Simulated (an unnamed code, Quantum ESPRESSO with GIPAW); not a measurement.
# 31P and 27Al NMR of AlPO4 (Berlinite), calculated

Wanted: NMR shieldings for each site of AlPO4 (Berlinite).

Solid-state NMR of this phase has given these values. 31P isotropic shift -24 ppm, in “Formation of Geopolymers Using Sodium Silicate Solution and Aluminum Orthophosphate” (2020; PMC7560488). Shifts are on the scales named with the reference lines below. The 27Al shift is 45 ppm against aqueous Al3+, in “On the use of atomistic simulations to aid bulk metallic glasses structural elucidation with solid-state NMR” (2017; PMC5571217), quoting earlier work.

Calculated with Quantum ESPRESSO with GIPAW 8.0dev (patched build); DFT, PBEsol, plane-wave PAW (pslibrary 1.0.0 recipes), scalar-relativistic, GIPAW; a patched development version of the program.

Report form: the programs' logs are mostly left out.

**1. Starting point**

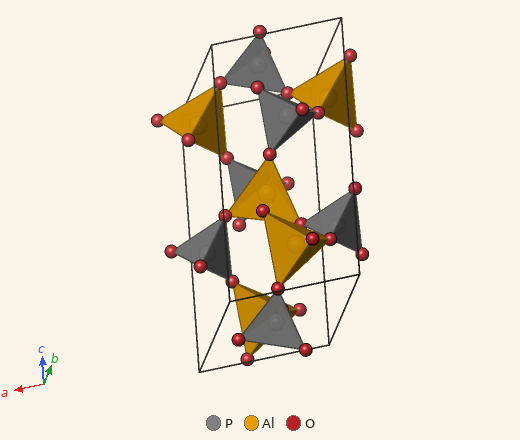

The starting structure, seen from a free direction (phosphorus grey, aluminium orange, oxygen red). Some periodic images of atoms are drawn too.

The cell is an entry of the Crystallography Open Database.

**2. Self-consistent run**

First the ground state. The response equations take the occupied wavefunctions as exact, so conv_thr is set much tighter than for an energy. No empty states are asked for: the response is solved without them. The mesh has a spacing of 0.37 Å⁻¹ at most. The PAW files were made with ld1.x from the pslibrary 1.0.0 recipes, with GIPAW reconstruction switched on.

File run_scf.py:

```python
from ase import Atoms
from ase.calculators.espresso import Espresso, EspressoProfile

atoms = Atoms(
    ['P', 'P', 'P', 'Al', 'Al', 'Al', 'O', 'O', 'O', 'O', 'O', 'O', 'O', 'O', 'O', 'O', 'O', 'O'],
    cell=[
        [4.94380000, 0.00000000, 0.00000000],
        [-2.47190000, 4.28145639, 0.00000000],
        [0.00000000, 0.00000000, 10.94980000],
    ],
    scaled_positions=[
        [0.53310000, 0.53310000, 0.00000000],
        [0.00000000, 0.46690000, 0.33333333],
        [0.46690000, 0.00000000, 0.66666667],
        [0.53354000, 0.53354000, 0.50000000],
        [0.00000000, 0.46646000, 0.83333333],
        [0.46646000, 0.00000000, 0.16666667],
        [0.15808000, 0.74259000, 0.71714983],
        [0.84192000, 0.58451000, 0.94951683],
        [0.58451000, 0.84192000, 0.05048317],
        [0.74259000, 0.15808000, 0.28285017],
        [0.25741000, 0.41549000, 0.38381650],
        [0.41549000, 0.25741000, 0.61618350],
        [0.12450000, 0.70813000, 0.23078983],
        [0.87550000, 0.58363000, 0.43587683],
        [0.58363000, 0.87550000, 0.56412317],
        [0.70813000, 0.12450000, 0.76921017],
        [0.29187000, 0.41637000, 0.89745650],
        [0.41637000, 0.29187000, 0.10254350],
    ],
    pbc=True,
)
atoms.calc = Espresso(
    profile=EspressoProfile(command='mpirun -np 8 pw.x -nk 8', pseudo_dir='./'),
    pseudopotentials={
        'P': 'P.pbesol-n-kjpaw_psl.1.0.0-gipaw.UPF',
        'Al': 'Al.pbesol-n-kjpaw_psl.1.0.0-gipaw.UPF',
        'O': 'O.pbesol-n-kjpaw_psl.1.0.0-gipaw.UPF',
    },
    input_data={
        'control': {'calculation': 'scf', 'prefix': 'x', 'outdir': './tmp/'},
        'system': {'ecutwfc': 55, 'ecutrho': 330, 'nbnd': 48},
        'electrons': {'conv_thr': 1.0e-10, 'mixing_beta': 0.7, 'electron_maxstep': 100},
    },
    kpts=(4, 4, 2),
    koffset=(0, 0, 0),
)
print('energy', atoms.get_potential_energy(), 'eV')
```

ASE writes espresso.pwi from it and starts pw.x, whose log goes to espresso.pwo.

Launch:

```
$ python run_scf.py
```

It took 82 s on 8 MPI ranks of Arm Neoverse V2, shared host; peak memory 1.9 GiB; 11 min of CPU time.

It converged in 32 cycles to an estimated accuracy of 1e-10 Ry, on 8 irreducible k-points.

**3. Magnetic response**

A uniform field breaks periodicity, so gipaw.x applies it as a wave of small q and takes the limit. It solves for the first-order states, builds the induced current and gets the field at each nucleus by Biot–Savart; the PAW spheres add what the smooth waves miss near the nuclei. pawproj makes the reconstruction use the PAW data sets' own projectors.

File nmr.in:

```
&inputgipaw
  job = 'nmr'
  prefix = 'x'
  tmp_dir = './tmp/'
  restart_mode = 'from_scratch'
  verbosity = 'low'
  q_gipaw = 0.01
  spline_ps = .true.
  conv_threshold = 1.0d-14
  use_nmr_macroscopic_shape = .false.
  pawproj(1) = .true.
  pawproj(2) = .true.
  pawproj(3) = .true.
/
```

Launch:

```
$ mpirun -np 8 gipaw.x -in nmr.in > nmr.out
```

It took 10 min on 8 MPI ranks; peak memory 1.1 GiB; 82 min of CPU time.

The f-sum rule is met to 0.0056 of 93.0 (0.006 %). Converged shieldings require that this miss be small, but a small miss does not prove them. gipaw.x warns that with these symmetry operations the susceptibility and the shape term are unreliable; the other terms are not touched.

From the symmetric part of each tensor, with principal values σ11 ≤ σ22 ≤ σ33: σ_iso is their mean, the span is σ33 − σ11 and the skew 3(σ_iso − σ22)/span. (gipaw.x prints an anisotropy in another convention.)

```
site  atom no.  atoms in cell  σ_iso (ppm)  span (ppm)   skew
   P         1              3        305.6         7.9  -0.28
  Al         4              3        507.0        10.7   0.59
O(1)         7              6        185.1        86.3   0.90
O(2)        13              6        183.6        84.3   0.88
```

The macroscopic shape term is switched off. For a spherical sample the valence susceptibility of this run would add about 7 ppm to every site, a rough estimate, since the susceptibility converges slowly and lacks part of the PAW terms, above all in hexagonal and trigonal cells. Differences within the crystal don't depend on it, but shieldings of different compounds can't be compared to better than a few ppm without it.

In this run the largest span is that of O(1) (site symmetry 1), with principal values 154.8, 159.3 and 241.1 ppm.

How the isotropic values are made up (ppm). The core part is that of the free atom's core; bare is the current of the smooth valence states; the last two are what the PAW spheres add to the diamagnetic and the paramagnetic current:

| site | core | bare | reconstruction, dia | reconstruction, para |
| --- | --- | --- | --- | --- |
| P | 907.9 | -40.2 | -1.9 | -560.2 |
| Al | 765.9 | -17.8 | 2.4 | -243.5 |
| O(1) | 270.5 | 52.8 | 18.4 | -156.7 |
| O(2) | 270.5 | 52.4 | 18.4 | -157.7 |

27Al and 17O also have a quadrupolar coupling here. It is not given: on PAW files the efg job of this gipaw.x leaves out the augmentation charge of neighbouring atoms and can miss by tens of per cent.

**4. NMR parameters by site**

Spectra are read against a reference compound, and shifts rise as shieldings fall. A slope other than one corrects for the functional's tendency to overstate or understate differences of shielding.

Shifts follow from reference lines fitted to measured solids with this functional and these files. 31P: δ = (270.1 − σ) / 1.149, zero at H3PO4 85%, fitted to 4 measured values, from BPO4, CsH2PO4, Li3PO4 and NH4H2PO4, with a scatter of 0.92 ppm r.m.s. (this compound left out), on σ without the shape term. Kinds of site that fitted badly were split off after the misses were seen, so the scatter is that of the points kept.

Covalently bonded atoms count as neighbours within 1.18 times the sum of their radii. Otherwise a cation's neighbours lie within 1.2 times its shortest bond (1.3 for large cations, each anion's radius taken off where they differ), and an anion's are the cations that count it.

| site | atom no. | atoms in cell | surroundings | bonds (Å) | δ_iso (ppm) |
| --- | --- | --- | --- | --- | --- |
| P | 1 | 3 | PO4, Q4(4Al) | 1.52 to 1.53 | -30.9 |
| Al | 4 | 3 | AlO4 | 1.73 to 1.74 | - |
| O(1) | 7 | 6 | bridging Al-O-P, 142° | 1.52 to 1.74 | - |
| O(2) | 13 | 6 | bridging Al-O-P, 143° | 1.53 to 1.73 | - |

The 2 O sites spread over 1.5 ppm in shielding, from O(2) (least shielded) to O(1).

Simulated spectrum, 31P MAS at 30 kHz, 18.8 T (324.3 MHz), lines broadened by 1.2 ppm; rigid lattice, with dipolar and J couplings left out: a single narrow line at -30.9 ppm.

**5. Against experiment**

| quantity | site | measured | calculated | difference |
| --- | --- | --- | --- | --- |
| 31P isotropic shift (ppm) | P | -24 | -30.9 | -6.9 |

Without a fitted line the measured shift still tests the calculation: for an exact theory σ + δ is one number for all compounds of a nucleus, up to the shape term, which is left out of σ and differs by some ppm between compounds.

```csv
"nucleus, site",σ_iso (ppm),measured δ (ppm),σ + δ (ppm),"σ + δ of other compounds, same level"
"27Al, Al",507.0,45,552.0,Al2O3 544.9
```

**6. Results**

| Property | Result |
| --- | --- |
| 31P shift | -30.9 ppm |
| 27Al shielding without shape term | 507.0 ppm |
| 17O shielding without shape term | 183.6, 185.1 ppm |

What this shows: 31P has one site (PO4, Q4(4Al)), with isotropic shift -30.9 ppm. For 27Al, σ + δ is 552.0 ppm here and 544.9 ppm in Al2O3: with that reference and slope one the shift would be off by -7.1 ppm. Verdict on the shifts: 31P poor, missed by 6.9 ppm at most, 7.5 times the scatter of its line. No sound run at another cutoff or mesh is at hand, so convergence rests on the f-sum rule and on experience with these files. This build of gipaw.x prints that it is not audited and that its numbers are no references by themselves. It also reports spline_ps as false although the input sets it; why was not traced.

[Logs are printed without paths, hosts, clocks, repeated set-up lines and the standing remarks that a program may print on its own settings, such as how far it seeks lower states.]

[Hosts, paths, dates, database ids (printed as entryN), source tags and the programs' standing remarks are cut or masked in the printed files.]

[Where no reference line passes its bar on scatter, no shift is given, so a measured shift of this compound may stand uncompared.]
